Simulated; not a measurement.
# SiO2: a single-point run

Wanted: field gradients for SiO2.

Program: an electronic-structure code. Level of theory: DFT, PBE, plane-wave PAW, default files, scalar-relativistic, frozen cores. These are calculated values, not measurements.

**1. Starting point**

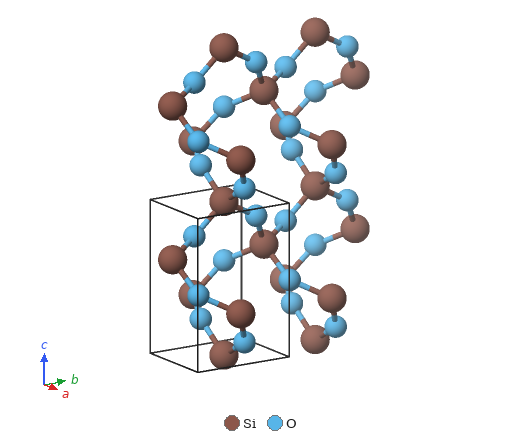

Start, viewed slightly off an axis; silicon brown, oxygen blue. 1×2×2 cells are drawn. Atoms on the faces are drawn again on the opposite ones.

Structure file:

```xyz
9
Lattice="4.9164 0.0000 0.0000 -2.4582 4.2577 0.0000 0.0000 0.0000 5.4084" Properties=species:S:1:pos:R:3 pbc="T T T"
Si    2.3094    0.0000    3.6056
Si   -1.1547    2.0000    1.8028
Si    1.3035    2.2577    0.0000
O     1.3754    1.1393    4.2487
O     3.2420    0.6215    2.4459
O     2.7571    2.4970    0.6431
O     0.2990    1.7607    1.1597
O    -1.0828    3.1184    2.9625
O     0.7839    3.6362    4.7653
```

**2. The calculation**

Contents of input.yaml:

```yaml
crystal:
  lattice:
    - [4.91636, 0.0, 0.0]
    - [-2.45818, 4.2576926541, 0.0]
    - [0.0, 0.0, 5.4084]
  atoms:
    - { symbol: Si, position: [0.46973, 0.0, 0.6666666667] }
    - { symbol: Si, position: [0.0, 0.46973, 0.3333333333] }
    - { symbol: Si, position: [0.53027, 0.53027, 0.0] }
    - { symbol: O, position: [0.41354, 0.26758, 0.78558] }
    - { symbol: O, position: [0.73242, 0.14596, 0.4522466667] }
    - { symbol: O, position: [0.85404, 0.58646, 0.1189133333] }
    - { symbol: O, position: [0.26758, 0.41354, 0.21442] }
    - { symbol: O, position: [0.14596, 0.73242, 0.5477533333] }
    - { symbol: O, position: [0.58646, 0.85404, 0.8810866667] }
kpoints:
  mp_grid: { grid: [7, 7, 6] }
scf:
  occupations: { method: fermi_dirac, width: 0.02 }
  max_iter: 100
hamiltonian:
  xc: pbe
  pseudopotentials: { kind: paw, frozen_core: stored }
output:
  forces: true
  stress: true
  populations: true
  efg: { quadrupole_moments_barn: { O: -0.02558 } }
ENCUT: 400
```

On the command line:

```
dft run input.yaml --threads 4 --pin off --max-ram 8192MiB --backend cpu --events-out ev --progress --plain --runs-dir out
```

Output:

```text
Error: YAML parse error: error: line 29 column 1: unknown field `ENCUT`, expected one of crystal, accuracy, basis, kpoints, hamiltonian, magnetization, projection, total_charge, correlation, batch, efield, external_charges, scf, relax, neb, saddle, md, ramp, phonons, dielectric, real_time, elastic, magnetic_configurations, gw, evaluate, workflow, output, checkpoint, execution
  --> <input>:29:1
   |
27 |   populations: true
28 |   efg: { quadrupole_moments_barn: { O: -0.02558 } }
29 | ENCUT: 400
   | ^ unknown field `ENCUT`, expected one of crystal, accuracy, basis, kpoints, hamiltonian, magnetization, projection, total_charge, correlation, batch, efield, external_charges, scf, relax, neb, saddle, md, ramp, phonons, dielectric, real_time, elastic, magnetic_configurations, gw, evaluate, workflow, output, checkpoint, execution
```

It took 0.02 s on 4 threads of AMD EPYC 9R45 (Zen 5), shared host; peak memory 0.03 GiB.

**3. What went wrong**

The run ended at the input check. It says: «line 29 column 1: unknown field `ENCUT`, expected one of crystal, accuracy, basis, kpoints, hamiltonian, magnetization, ...»

In the input, ENCUT is 400. The key belongs to a different code's input format, or to another block.

Remedy: delete ENCUT.

**4. Again, with the input mended**

Besides the cure, the input differs in scf.max_iter.

Changes to input.yaml since step 2:

```diff
@@ -19,3 +19,2 @@
   occupations: { method: fermi_dirac, width: 0.02 }
-  max_iter: 100
 hamiltonian:
@@ -28,2 +27 @@
   efg: { quadrupole_moments_barn: { O: -0.02558 } }
-ENCUT: 400
```

On the command line:

```
dft run input.yaml --threads 4 --pin off --max-ram 8192MiB --backend cpu --events-out ev --progress --plain --runs-dir out
```

The main lines of its log:

```text
[...]
Basis set: ecut = 420 eV, 2209 PW (Γ), exchange–correlation on 72×72×80 points (8 copies of the dense FFT grid, shifted against one another)
[...]
k-points: 40 of 294 (time reversal used)
[...]
SCF iter   1: F=—  HF=-5322.121866 eV  |F-HF|=—  |Δ(HF+E_count)|=         —  Δρ=1.26e-3  dr2=8.79e-4  ethr=1.77e-3  ⟨swp⟩=7.0  Hψ=6990  notcnv=0  defer=7
preconditioner: auto → Resta (q_TF=auto, 2.365 Å⁻¹)  ε∞=3.0  [insulator: Δε(μ)=5.992 eV  Ē_g=17.026 eV  σ=0.020 eV  W_gap=1.00  n_scr=22 (ndim 8)  ℏωp=24.2 eV  f_vac=0.113  D(μ)=0.00/eV (n_scr^D=0)  ε∞_Penn≈3.0]
SCF iter   2: F=—  HF=-5322.124969 eV  |F-HF|=—  |Δ(HF+E_count)|=   3.10e-3  Δρ=5.74e-4  dr2=1.30e-4  ethr=1.83e-6  ⟨swp⟩=3.2  Hψ=3303  notcnv=0  defer=108
[...]
SCF iter   5: F=—  HF=-5322.125506 eV  |F-HF|=—  |Δ(HF+E_count)|=   1.84e-6  Δρ=1.87e-5  dr2=2.70e-7  ethr=2.46e-9  ⟨swp⟩=2.0  Hψ=1960  notcnv=0  defer=108
SCF iter   6: F=-5322.125507 eV  HF=-5322.125506 eV  |F-HF|=1.54e-8  |Δ(HF+E_count)|=   1.40e-7  Δρ=2.73e-6  dr2=8.37e-9  ethr=2.08e-10  ⟨swp⟩=11.5  Hψ=6207  notcnv=0
[...]
SCF converged after 6 iterations
Free energy (F): -5322.125507 eV
[...]
E sigma→0 (E₀):  -5322.125507 eV
Fermi energy:    5.552616 eV
[...]
  P = ⅓ Tr σ = 6.9102 GPa (69.102 kbar)
[...]
```

Run time: 1.5 s. Hardware: 4 threads of AMD EPYC 9R45 (Zen 5), shared host; peak memory 0.5 GiB.

Like atoms gathered into sites:

| site | atoms | first shell | V_zz (10²¹ V/m²) | η | C_Q (MHz) |
| --- | --- | --- | --- | --- | --- |
| Si | 1, 2, 3 | 4 O at 1.61 Å | 0.73 | 0.67 | – |
| O | 4, 5, 6, 7, … | 2 Si at 1.61 Å, angle 144° | 9.45 | 0.20 | -5.84 (¹⁷O) |

Conventions: |V_zz| ≥ |V_yy| ≥ |V_xx|, η = (V_xx − V_yy)/V_zz, C_Q = eQV_zz/h. Nuclear quadrupole moments: year-2017 set (Pyykkö). A dash under C_Q marks elements without a common quadrupolar isotope.

**5. Results**

```
                           quantity                                      value
                          first try                                    refused
                              cause  a key that the program doesn't have there
                         second try                    converged, 6 SCF cycles
energy (zero set by the potentials)                              -5322.1255 eV
                           pressure                                   6.91 GPa
                    gap on the mesh                                    6.00 eV
                      largest force                                 0.360 eV/Å
               largest V_zz in size                      9.45 × 10²¹ V/m² at O
```

With the input mended the run converges in 6 SCF cycles. The largest force in the second run is 0.360 eV/Å, so the atoms are not at their relaxed places.

The gaps are Kohn-Sham values of a semilocal functional, not quasiparticle or optical gaps. Such gaps usually fall short of the measured ones.
